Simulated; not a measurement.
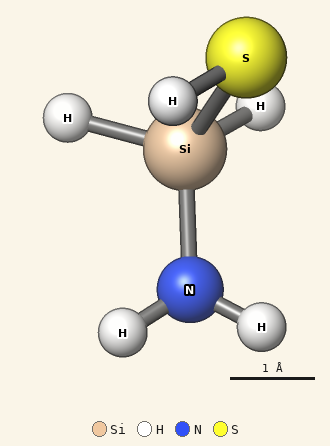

Figure 1. The structure as given in the input (ball-and-stick view, seen at an oblique angle). Bond lengths as drawn: H–N 1.01 Å, H–S 1.34 Å, H–Si 1.48 Å, N–Si 1.70 Å and S–Si 2.18 Å.

Run report: SiNH5S, geometry relaxation

SiNH5S, computed with RKS PBE0-D4/def2-TZVP.

Figures and captions count atoms from 1; the log counts them from 0 in places.

What the program printed
```
Functional definition: PBE0
  name "PBE0"
  cite "Adamo & Barone, J. Chem. Phys. 110, 6158 (1999) doi:10.1063/1.478522"
  cite "Perdew, Burke & Ernzerhof, Phys. Rev. Lett. 77, 3865 (1996) doi:10.1103/PhysRevLett.77.3865"
  parent pbe
  parameter a = 0.25
  parameter kappa = 0.804
  parameter beta = 0.06672455060314922
  exchange = (1 - a)*pbe_x(kappa = kappa, mu = beta*pi^2/3) + a*exact_x
  correlation = pbe_c(beta = beta)
914 factors; their error is unknown
mean field evaluation 1: about -20272.3594 eV, gradient 5.7e1 eV
mean field evaluation 2: about -20264.6307 eV, gradient 7.8e1 eV
mean field evaluation 4: about -20278.3291 eV, gradient 3.3e0 eV
mean field evaluation 8: about -20278.3539 eV, gradient 2.5e-2 eV
mean field evaluation 16: about -20278.4119 eV, gradient 1.3e-5 eV
mean field -20278.41187862 eV, -745.2178913381 hartree, gradient 1.3e-5 eV, S^2 0.000000; 0 other end points of the search recorded, 0 dependent functions left out
the calculation of the forces begins
reference -20278.41190682 eV, -745.2178923745 hartree; 21, 21 occupied and 114, 114 virtual orbitals, 914 factors
relax step   1: F+E_penalty+E_count = -20278.54116519 eV  Δ(F+E_penalty+E_count) = +0.000e0 eV  max|allowed force component| = 5.825e-1 eV/Å  Δτ_max = 0.0000 Å  (26 SCF iters, accepted)
these checks for a lower state are left out or cut short: starts, cluster_reference, orbital_swaps, neighbouring_geometries, increment
914 factors; their error is unknown
mean field -20278.42430107 eV, -745.2183478548 hartree, gradient 1.2e-5 eV, S^2 0.000000; 0 other end points of the search recorded, 0 dependent functions left out
the calculation of the forces begins
reference -20278.42432934 eV, -745.2183488935 hartree; 21, 21 occupied and 114, 114 virtual orbitals, 914 factors
relax step   2: F+E_penalty+E_count = -20278.55326622 eV  Δ(F+E_penalty+E_count) = -1.210e-2 eV  max|allowed force component| = 2.120e-1 eV/Å  Δτ_max = 0.0671 Å  (30 SCF iters, accepted)
these checks for a lower state are left out or cut short: starts, cluster_reference, orbital_swaps, neighbouring_geometries, increment
914 factors; their error is unknown
mean field -20278.42693794 eV, -745.2184447580 hartree, gradient 9.9e-6 eV, S^2 0.000000; 0 other end points of the search recorded, 0 dependent functions left out
the calculation of the forces begins
reference -20278.42696619 eV, -745.2184457959 hartree; 21, 21 occupied and 114, 114 virtual orbitals, 914 factors
relax step   3: F+E_penalty+E_count = -20278.55598901 eV  Δ(F+E_penalty+E_count) = -2.723e-3 eV  max|allowed force component| = 7.747e-2 eV/Å  Δτ_max = 0.0211 Å  (30 SCF iters, accepted)
these checks for a lower state are left out or cut short: starts, cluster_reference, orbital_swaps, neighbouring_geometries, increment
914 factors; their error is unknown
mean field evaluation 32: about -20278.3673 eV, gradient 5.5e-1 eV
mean field -20278.42765049 eV, -745.2184709435 hartree, gradient 9.8e-6 eV, S^2 0.000000; 0 other end points of the search recorded, 0 dependent functions left out
the calculation of the forces begins
reference -20278.42767875 eV, -745.2184719820 hartree; 21, 21 occupied and 114, 114 virtual orbitals, 914 factors
relax step   4: F+E_penalty+E_count = -20278.55671435 eV  Δ(F+E_penalty+E_count) = -7.253e-4 eV  max|allowed force component| = 5.538e-2 eV/Å  Δτ_max = 0.0129 Å  (31 SCF iters, accepted)
these checks for a lower state are left out or cut short: starts, cluster_reference, orbital_swaps, neighbouring_geometries, increment
914 factors; their error is unknown
mean field -20278.42810676 eV, -745.2184877112 hartree, gradient 9.9e-6 eV, S^2 0.000000; 0 other end points of the search recorded, 0 dependent functions left out
the calculation of the forces begins
reference -20278.42813506 eV, -745.2184887510 hartree; 21, 21 occupied and 114, 114 virtual orbitals, 914 factors
relax step   5: F+E_penalty+E_count = -20278.55702471 eV  Δ(F+E_penalty+E_count) = -3.104e-4 eV  max|allowed force component| = 8.437e-2 eV/Å  Δτ_max = 0.0323 Å  (31 SCF iters, accepted)
these checks for a lower state are left out or cut short: starts, cluster_reference, orbital_swaps, neighbouring_geometries, increment
914 factors; their error is unknown
mean field -20278.42841101 eV, -745.2184988921 hartree, gradient 9.9e-6 eV, S^2 0.000000; 0 other end points of the search recorded, 0 dependent functions left out
the calculation of the forces begins
reference -20278.42843930 eV, -745.2184999317 hartree; 21, 21 occupied and 114, 114 virtual orbitals, 914 factors
relax step   6: F+E_penalty+E_count = -20278.55731243 eV  Δ(F+E_penalty+E_count) = -2.877e-4 eV  max|allowed force component| = 2.254e-2 eV/Å  Δτ_max = 0.0060 Å  (31 SCF iters, accepted)
these checks for a lower state are left out or cut short: starts, cluster_reference, orbital_swaps, neighbouring_geometries, increment
914 factors; their error is unknown
mean field -20278.42858551 eV, -745.2185053049 hartree, gradient 1.0e-5 eV, S^2 0.000000; 0 other end points of the search recorded, 0 dependent functions left out
the calculation of the forces begins
reference -20278.42861379 eV, -745.2185063443 hartree; 21, 21 occupied and 114, 114 virtual orbitals, 914 factors
relax step   7: F+E_penalty+E_count = -20278.55746812 eV  Δ(F+E_penalty+E_count) = -1.557e-4 eV  max|allowed force component| = 9.801e-3 eV/Å  Δτ_max = 0.0179 Å  (30 SCF iters, accepted)
these checks for a lower state are left out or cut short: starts, cluster_reference, orbital_swaps, neighbouring_geometries, increment
914 factors; their error is unknown
mean field evaluation 64: about -20278.4287 eV, gradient 2.3e-3 eV
mean field -20278.42873238 eV, -745.2185107023 hartree, gradient 1.0e-5 eV, S^2 0.000000; 0 other end points of the search recorded, 0 dependent functions left out
the calculation of the forces begins
reference -20278.42876067 eV, -745.2185117418 hartree; 21, 21 occupied and 114, 114 virtual orbitals, 914 factors
relax step   8: F+E_penalty+E_count = -20278.55756548 eV  Δ(F+E_penalty+E_count) = -9.736e-5 eV  max|allowed force component| = 2.802e-3 eV/Å  Δτ_max = 0.0143 Å  (30 SCF iters, accepted)
these checks for a lower state are left out or cut short: starts, cluster_reference, orbital_swaps, neighbouring_geometries, increment
914 factors; their error is unknown
mean field -20278.42876691 eV, -745.2185119714 hartree, gradient 1.0e-5 eV, S^2 0.000000; 0 other end points of the search recorded, 0 dependent functions left out
the calculation of the forces begins
reference -20278.42879520 eV, -745.2185130108 hartree; 21, 21 occupied and 114, 114 virtual orbitals, 914 factors
relax step   9: F+E_penalty+E_count = -20278.55757806 eV  Δ(F+E_penalty+E_count) = -1.258e-5 eV  max|allowed force component| = 3.500e-3 eV/Å  Δτ_max = 0.0082 Å  (31 SCF iters, accepted)
```

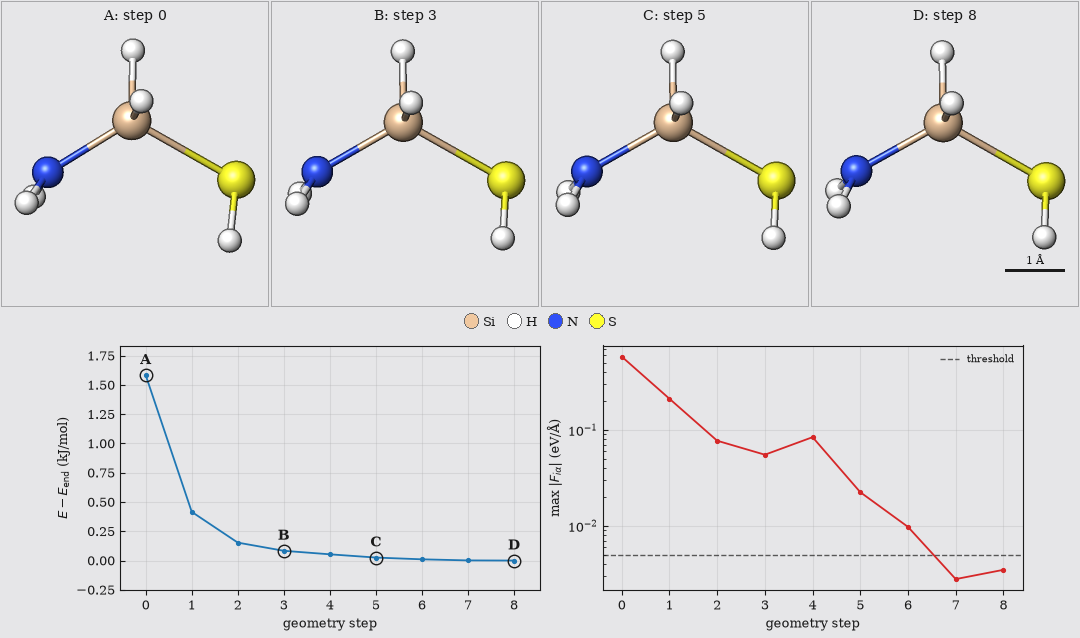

Figure 2. Frames of the relaxation (ball-and-stick view, seen on its broad side) above the curves, on which the letters mark them (the first geometry is step 0 here and step 1 in the log).

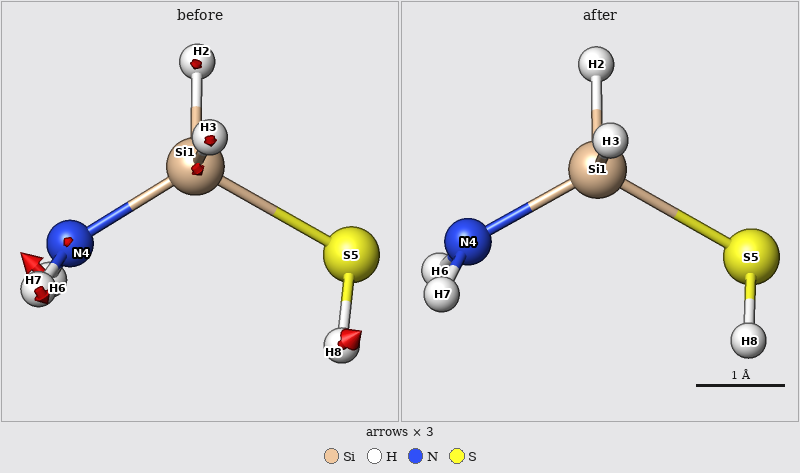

Figure 3. Before (left) and after (right) the relaxation, at one scale (ball-and-stick view, seen on its broad side). The red arrows give the displacements, magnified 3 times. The atom that moves furthest after the best rigid fit is H6 (0.15 Å). By element the largest moves are H 0.15 Å, Si 0.05 Å, N 0.03 Å, S 0.03 Å. Among the contacts that change: Si1–S5 2.177 → 2.148 Å, Si1–N4 1.699 → 1.710 Å. Among the angles that change: N4–Si1–S5 115.1° → 117.7°, H2–Si1–N4 112.4° → 109.9°. Over 8 geometry steps the energy falls by 1.58 kJ/mol. The largest force component goes from 0.58 to 0.0035 eV/Å. (Atoms are counted from 1 in the order of the input.)

```
914 factors; their error is unknown
mean field -20278.42876691 eV, -745.2185119714 hartree, gradient 3.5e-5 eV, S^2 0.000000; 1 other end points of the search recorded, 0 dependent functions left out
the calculation of the forces begins
reference -20278.42879520 eV, -745.2185130108 hartree; 21, 21 occupied and 114, 114 virtual orbitals, 914 factors
Total energy: -20278.55760634 eV, -745.2232467331 hartree
Atom 0 at    -0.380129     0.952575     0.063863 Å, force    -0.001162    -0.000087    -0.001096 eV/Å
Atom 1 at    -1.458485     1.193778    -0.923321 Å, force    -0.000257    -0.000526    -0.000012 eV/Å
Atom 2 at    -0.144662     2.124958     0.940409 Å, force     0.000523     0.000146    -0.000127 eV/Å
Atom 3 at    -0.822609    -0.325504     1.110211 Å, force     0.003107     0.002044     0.003500 eV/Å
Atom 4 at     1.320301     0.654228    -1.213710 Å, force     0.000122    -0.000391     0.001099 eV/Å
Atom 5 at    -1.039138    -1.239760     0.746344 Å, force     0.000745     0.001279     0.000150 eV/Å
Atom 6 at    -0.407859    -0.386714     2.025885 Å, force    -0.002795    -0.002653    -0.002982 eV/Å
Atom 7 at     2.213925     0.598239    -0.211839 Å, force    -0.000283     0.000189    -0.000531 eV/Å
Dipole moment:     0.023137    -0.238181     0.376275 e Å
```

Trajectory as extended XYZ (Å, eV, eV/Å), 9 frames, from step=1 to step=9
```
8
Properties=species:S:1:pos:R:3:forces:R:3 step=1 energy=-20278.54116
Si   -0.4167    0.9770    0.0829    0.5825   0.1096  -0.4816
H    -1.4683    1.2282   -0.9280   -0.0776   0.0061   0.0360
H    -0.1704    2.1555    0.9453   -0.0868  -0.0133   0.0803
N    -0.7930   -0.3310    1.0990   -0.1204  -0.2071   0.0754
S     1.3059    0.6756   -1.2129   -0.2649   0.0341   0.1851
H    -0.8894   -1.2590    0.7128   -0.0077   0.0812   0.1129
H    -0.4664   -0.3476    2.0506   -0.0029  -0.0328  -0.0086
H     2.1796    0.4731   -0.2117   -0.0222   0.0222   0.0004
8
Properties=species:S:1:pos:R:3:forces:R:3 step=2 energy=-20278.55327
Si   -0.3822    0.9575    0.0678    0.0785   0.1678  -0.2003
H    -1.4592    1.2270   -0.9140   -0.0079  -0.0356  -0.0187
H    -0.1695    2.1292    0.9510    0.0518  -0.0051   0.0139
N    -0.8028   -0.3294    1.1016   -0.0372  -0.1725  -0.0170
S     1.3144    0.6569   -1.2311   -0.0863   0.0218   0.2120
H    -0.9448   -1.2565    0.7299   -0.0010   0.0448   0.0878
H    -0.4669   -0.3516    2.0499    0.0121  -0.0210  -0.0048
H     2.1922    0.5388   -0.2172   -0.0099  -0.0002  -0.0729
8
Properties=species:S:1:pos:R:3:forces:R:3 step=3 energy=-20278.55599
Si   -0.3841    0.9586    0.0637   -0.0060   0.0775   0.0459
H    -1.4634    1.2204   -0.9187    0.0183  -0.0241  -0.0137
H    -0.1621    2.1266    0.9504    0.0112  -0.0017   0.0006
N    -0.8053   -0.3300    1.1016   -0.0414  -0.0689  -0.0404
S     1.3089    0.6592   -1.2171    0.0723  -0.0048  -0.0105
H    -0.9625   -1.2556    0.7346    0.0003   0.0215   0.0552
H    -0.4602   -0.3559    2.0465    0.0120  -0.0094  -0.0051
H     2.2101    0.5484   -0.2232   -0.0667   0.0100  -0.0321
8
Properties=species:S:1:pos:R:3:forces:R:3 step=4 energy=-20278.55671
Si   -0.3830    0.9595    0.0638   -0.0181   0.0262   0.0294
H    -1.4593    1.2159   -0.9231   -0.0003  -0.0109   0.0066
H    -0.1564    2.1270    0.9502    0.0009  -0.0046  -0.0023
N    -0.8053   -0.3303    1.1024   -0.0258  -0.0085  -0.0429
S     1.3087    0.6611   -1.2193    0.0554  -0.0039   0.0075
H    -0.9706   -1.2545    0.7369   -0.0019   0.0029   0.0333
H    -0.4524   -0.3599    2.0444    0.0112  -0.0049  -0.0030
H     2.1995    0.5530   -0.2174   -0.0214   0.0037  -0.0286
8
Properties=species:S:1:pos:R:3:forces:R:3 step=5 energy=-20278.55702
Si   -0.3810    0.9582    0.0640   -0.0288   0.0380  -0.0333
H    -1.4597    1.2061   -0.9263    0.0395  -0.0103   0.0390
H    -0.1553    2.1285    0.9492    0.0002  -0.0266  -0.0208
N    -0.8107   -0.3276    1.1035   -0.0087  -0.0844   0.0614
S     1.3163    0.6624   -1.2172   -0.0294   0.0080  -0.0324
H    -1.0014   -1.2507    0.7457    0.0021   0.0487  -0.0100
H    -0.4332   -0.3720    2.0366   -0.0057   0.0274  -0.0390
H     2.2064    0.5667   -0.2175    0.0307  -0.0009   0.0352
8
Properties=species:S:1:pos:R:3:forces:R:3 step=6 energy=-20278.55731
Si   -0.3807    0.9568    0.0635   -0.0149   0.0098  -0.0042
H    -1.4582    1.2055   -0.9250    0.0125  -0.0060   0.0165
H    -0.1522    2.1256    0.9480    0.0014  -0.0096  -0.0096
N    -0.8120   -0.3284    1.1045   -0.0082  -0.0225   0.0158
S     1.3159    0.6614   -1.2183   -0.0057   0.0026  -0.0081
H    -1.0046   -1.2498    0.7456   -0.0023   0.0111  -0.0097
H    -0.4338   -0.3718    2.0366    0.0049   0.0146  -0.0108
H     2.2070    0.5726   -0.2173    0.0123   0.0000   0.0101
8
Properties=species:S:1:pos:R:3:forces:R:3 step=7 energy=-20278.55747
Si   -0.3804    0.9533    0.0633    0.0005   0.0098  -0.0028
H    -1.4593    1.2011   -0.9217   -0.0001  -0.0017  -0.0036
H    -0.1434    2.1226    0.9432   -0.0031   0.0041   0.0041
N    -0.8179   -0.3278    1.1067   -0.0080  -0.0015  -0.0007
S     1.3173    0.6551   -1.2166    0.0010  -0.0006  -0.0055
H    -1.0185   -1.2461    0.7445   -0.0028  -0.0046   0.0030
H    -0.4258   -0.3765    2.0326    0.0065  -0.0040   0.0041
H     2.2093    0.5901   -0.2140    0.0059  -0.0016   0.0012
8
Properties=species:S:1:pos:R:3:forces:R:3 step=8 energy=-20278.55756
Si   -0.3804    0.9534    0.0637   -0.0028   0.0010  -0.0010
H    -1.4586    1.1963   -0.9235    0.0016  -0.0008   0.0016
H    -0.1457    2.1245    0.9422    0.0000   0.0009  -0.0008
N    -0.8207   -0.3261    1.1089   -0.0013  -0.0011   0.0003
S     1.3192    0.6557   -1.2147   -0.0001  -0.0003  -0.0024
H    -1.0312   -1.2421    0.7459   -0.0001   0.0018   0.0000
H    -0.4138   -0.3828    2.0282    0.0008  -0.0018   0.0006
H     2.2125    0.5930   -0.2130    0.0018   0.0002   0.0017
8
Properties=species:S:1:pos:R:3:forces:R:3 step=9 energy=-20278.55758
Si   -0.3801    0.9526    0.0639   -0.0012  -0.0001  -0.0011
H    -1.4585    1.1938   -0.9233   -0.0003  -0.0005   0.0000
H    -0.1447    2.1250    0.9404    0.0005   0.0001  -0.0001
N    -0.8226   -0.3255    1.1102    0.0031   0.0020   0.0035
S     1.3203    0.6542   -1.2137    0.0001  -0.0004   0.0011
H    -1.0391   -1.2398    0.7463    0.0007   0.0013   0.0001
H    -0.4079   -0.3867    2.0259   -0.0028  -0.0027  -0.0030
H     2.2139    0.5982   -0.2118   -0.0003   0.0002  -0.0005
```

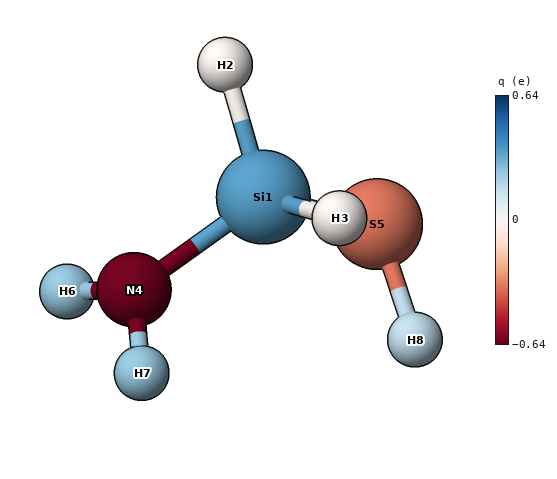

Figure 4. Mulliken charges, as the colour of each atom (ball-and-stick view, seen at a tilt; atoms are numbered from 1 in the order of the input; Mulliken charges depend strongly on the basis). By element: Si +0.35, H −0.02 to +0.24, N −0.61 and S −0.34 e.

The run was set up as follows.

Input
```yaml
crystal:
  periodic: [false, false, false]
  atoms:
    - {symbol: Si, position_ang: [-0.416694, 0.977006, 0.082856]}
    - {symbol: H, position_ang: [-1.468274, 1.228171, -0.927973]}
    - {symbol: H, position_ang: [-0.170400, 2.155539, 0.945258]}
    - {symbol: N, position_ang: [-0.793023, -0.331043, 1.098969]}
    - {symbol: S, position_ang: [1.305888, 0.675569, -1.212950]}
    - {symbol: H, position_ang: [-0.889380, -1.259027, 0.712779]}
    - {symbol: H, position_ang: [-0.466391, -0.347550, 2.050625]}
    - {symbol: H, position_ang: [2.179619, 0.473135, -0.211722]}
basis:
  gaussian: {orbitals: def2-TZVP}
hamiltonian: {xc: pbe0, dispersion: d4}
relax: {f_tol: 0.005, max_steps: 200}
```

Run as:
```bash
dft run in.yaml --threads 4 --pin off --events-out ev --progress --plain --max-ram 9574MiB
```

Key numbers

| quantity | value |
| --- | --- |
| outcome | converged |
| total energy | −20278.5576 eV |
| mean-field energy | −20278.4288 eV |
| dispersion energy | −0.1288 eV |
| SCF solution under orbital rotations | stable |
| largest force (length of the vector) at the end | 0.005 eV/Å |
| dipole moment | 2.14 D |
| hardware | 4 threads of AMD EPYC, 31 GiB of memory available, shared host |
| wall time | 14 s (CPU time 46 s) |
| peak memory | 0.5 GiB |
